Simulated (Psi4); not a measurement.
# CH3N (methanimine): r2SCAN/cc-pVTZ

What is the energy change on altering one bond length of CH3N (methanimine) at r2SCAN/cc-pVTZ? 

The results are computed with Psi4 1.11.

1 further run of the same task is left out (set aside as unsound or not needed).

**Measured values to compare with.**

NIST CCCBDB quotes, for the gas: dipole moment 2 D.

The runs below are set against these values where they give the same quantity.

## (1) Starting point

CH3N: 5 atoms, total charge 0, spin state singlet. SMILES: `C=N`. The shape is that of a PBE0-D4/def2-TZVP optimisation.

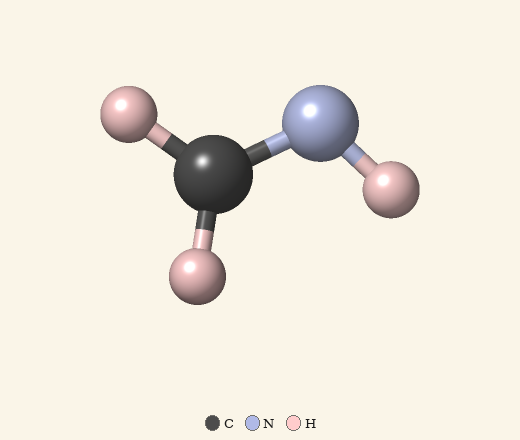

The structure, seen from a chosen angle (carbon dark grey, nitrogen light blue, hydrogen pink).

## (2) The energy at r2SCAN/cc-pVTZ

File calc.in:

```
memory 1.6 GB

molecule {
  C
  N 1 1.26057
  H 1 1.096289 2 124.89042
  H 1 1.091746 3 116.2758 2 179.9989
  H 2 1.020748 1 110.97286 4 179.99943
  symmetry c1
}

set reference rks
set puream true
set e_convergence 1e-09
set d_convergence 1e-08
set scf_type pk
set dft_radial_points 99
set dft_spherical_points 590

e, wfn = energy("r2scan/cc-pVTZ", return_wfn=True)
```

The run is started by

```
$ psi4 -n 1 calc.in calc.out
```

calc.out:

```text
[...]
  Running in c1 symmetry.
[...]
  Nuclear repulsion =   33.051912446804280
[...]
  Multiplicity = 1
[...]
  Nalpha       = 8
  Nbeta        = 8
[...]
    Number of basis functions: 102
[...]
   @RKS iter   1:   -94.37874138870377   -2.45718e-01   6.90931e-03 ADIIS/DIIS
[...]
   @RKS iter  10:   -94.60506997695599   -9.37916e-12   7.91128e-09 DIIS
[...]
    Orbital Energies [Eh]
    ---------------------
    Doubly Occupied:
       1A    -14.158812     2A    -10.082544     3A     -0.874099
       4A     -0.590092     5A     -0.471022     6A     -0.396969
       7A     -0.313354     8A     -0.238385
[...]
  @RKS Final Energy:   -94.60506997695599
   => Energetics <=
    Nuclear Repulsion Energy =             33.0519124468042804
    One-Electron Energy =                -192.3458254225504334
    Two-Electron Energy =                  78.0450431438451346
    DFT Exchange-Correlation Energy =     -13.3562001450549896
    Empirical Dispersion Energy =           0.0000000000000000
    VV10 Nonlocal Energy =                  0.0000000000000000
    Total Energy =                        -94.6050699769559884
[...]
 Multipole Moments:
 ------------------------------------------------------------------------------------
     Multipole            Electronic (a.u.)      Nuclear  (a.u.)        Total (a.u.)
 ------------------------------------------------------------------------------------
 L = 1.  Multiply by 2.5417464519 to convert [e a0] to [Debye]
 Dipole X            :          0.0000017            0.0000079            0.0000096
 Dipole Y            :         -0.2267573            0.7525340            0.5257767
 Dipole Z            :          0.7799811           -1.3154888           -0.5355078
 Magnitude           :                                                    0.7504730
[...]
```

It took 41 s on 1 thread of Intel Xeon Platinum 8375C at 2.90GHz (Ice Lake), shared host; peak memory 0.74 GiB.

## (3) The distorted shape: energy and forces at r2SCAN/cc-pVTZ

File calc.py:

```python
import psi4

psi4.set_memory(1600000000)
psi4.set_num_threads(1)
psi4.core.set_output_file('psi4.out', False)

molecule = psi4.geometry("""
C     -0.235299    -0.698706     0.117161
N      0.623200     0.654300    -0.225900
H     -1.288299    -0.712806     0.421861
H      0.259401    -1.669106     0.042961
H      0.046700     1.489800    -0.118600
symmetry c1
""")

psi4.set_options({
    'basis': 'cc-pVTZ',
    'puream': True,
    'e_convergence': 1e-09,
    'd_convergence': 1e-08,
    'scf_type': 'pk',
    'dft_radial_points': 99,
    'dft_spherical_points': 590,
})

e, wfn = psi4.gradient('r2scan', return_wfn=True)
psi4.oeprop(wfn, 'QUADRUPOLE', 'DIPOLE', 'MULLIKEN_CHARGES', title='R2SCAN')
print('gradient / Eh bohr^-1')
print(e.np.round(6))
print(f'energy = {wfn.energy():.10f} Eh')
for k, v in sorted(psi4.core.scalar_variables().items()):
    print(f'{k:45s} {v:18.10f}')
```

The run is started by

```
$ python calc.py
```

psi4.out (excerpt; [...] marks lines left out):

```text
[...]
  Running in c1 symmetry.
[...]
  Nuclear repulsion =   28.164236005554532
[...]
  Multiplicity = 1
[...]
  Nalpha       = 8
  Nbeta        = 8
[...]
    Number of basis functions: 102
[...]
   @RKS iter   1:   -94.36310153662855   -6.08943e-01   5.47985e-03 ADIIS/DIIS
[...]
   @RKS iter  12:   -94.51268645014621   -4.12115e-12   2.51296e-09 DIIS
[...]
  @RKS Final Energy:   -94.51268645014621
   => Energetics <=
    Nuclear Repulsion Energy =             28.1642360055545318
    One-Electron Energy =                -182.6444735031730033
    Two-Electron Energy =                  73.1106484843815991
    DFT Exchange-Correlation Energy =     -13.1430974369093345
    Empirical Dispersion Energy =           0.0000000000000000
    VV10 Nonlocal Energy =                  0.0000000000000000
    Total Energy =                        -94.5126864501462052
[...]
  -Total Gradient:
     Atom            X                  Y                   Z
    ------   -----------------  -----------------  -----------------
       1       -0.069186388574    -0.135570758771     0.029518365575
       2        0.064126040362     0.150076142030    -0.029082602293
       3       -0.005738473096    -0.008894502378     0.002283392796
       4       -0.007355848353    -0.011998565900     0.002968045187
       5        0.018463570268     0.006575738117    -0.005789552853
[...]
 Multipole Moments:
 ------------------------------------------------------------------------------------
     Multipole            Electronic (a.u.)      Nuclear  (a.u.)        Total (a.u.)
 ------------------------------------------------------------------------------------
 L = 1.  Multiply by 2.5417464519 to convert [e a0] to [Debye]
 Dipole X            :          0.6173230           -1.3981477           -0.7808247
 Dipole Y            :          0.5151142           -0.8264823           -0.3113681
 Dipole Z            :         -0.2143888            0.4615519            0.2471631
 Magnitude           :                                                    0.8762003
 L = 2.  Multiply by 1.3450342976 to convert [e a0^2] to [Debye ang]
 Quadrupole XX       :        -26.5215405           16.3271722          -10.1943683
 Quadrupole XY       :        -16.4621703           15.9909421           -0.4712282
[...]
  Mulliken Charges: (a.u.)
   Center  Symbol    Alpha    Beta     Spin     Total
[...]
```

The script printed:

```text
gradient / Eh bohr^-1
[[-0.069186 -0.135571  0.029518]
 [ 0.064126  0.150076 -0.029083]
 [-0.005738 -0.008895  0.002283]
 [-0.007356 -0.011999  0.002968]
 [ 0.018464  0.006576 -0.00579 ]]
energy = -94.5126864501 Eh
CURRENT ENERGY                                    -94.5126864501
CURRENT REFERENCE ENERGY                          -94.5126864501
DD SOLVATION ENERGY                                 0.0000000000
DFT FUNCTIONAL TOTAL ENERGY                       -94.5126864501
DFT TOTAL ENERGY                                  -94.5126864501
DFT VV10 ENERGY                                     0.0000000000
DFT XC ENERGY                                     -13.1430974369
GRID ELECTRONS ALPHA                                8.0000000233
GRID ELECTRONS BETA                                 8.0000000233
GRID ELECTRONS TOTAL                               16.0000000466
NUCLEAR REPULSION ENERGY                           28.1642360056
ONE-ELECTRON ENERGY                              -182.6444735032
PCM POLARIZATION ENERGY                             0.0000000000
PE ENERGY                                           0.0000000000
SCF ITERATION ENERGY                              -94.5126864501
SCF ITERATIONS                                     12.0000000000
SCF TOTAL ENERGY                                  -94.5126864501
TWO-ELECTRON ENERGY                                73.1106484844
XC GRID RADIAL POINTS                              99.0000000000
XC GRID SPHERICAL POINTS                          590.0000000000
XC GRID TOTAL POINTS                           280921.0000000000
```

Wall time 52 s (1 thread of Intel Xeon Platinum 8375C at 2.90GHz (Ice Lake), shared host); peak memory 0.76 GiB.

## (4) Summary of results

Level: r2SCAN/cc-pVTZ.

| quantity | value |
| --- | --- |
| first shape: total energy | -94.60507 Eh |
| first shape: dipole moment | 1.91 D |
| first shape: HOMO energy | -6.49 eV |
| first shape: LUMO energy | -1.29 eV |
| first shape: HOMO–LUMO gap | 5.20 eV |
| distorted shape: total energy | -94.51269 Eh |
| distorted shape: dipole moment | 2.23 D |
| distorted shape: HOMO energy | -6.97 eV |
| distorted shape: LUMO energy | -3.35 eV |
| distorted shape: HOMO–LUMO gap | 3.62 eV |
| distorted shape: largest force on an atom | 8.524 eV/Å |
| energy change with the C1–N2 bond stretched from 1.261 to 1.639 Å | 2.514 eV |

In words: With the C1–N2 bond stretched from 1.261 to 1.639 Å the energy rises by 2.51 eV (243 kJ/mol). The first shape isn't relaxed at this level, so the change isn't measured from a minimum. Experiment gives 2.00 D for the dipole moment (NIST CCCBDB), so the computed value is 0.09 D (5 %) too low.
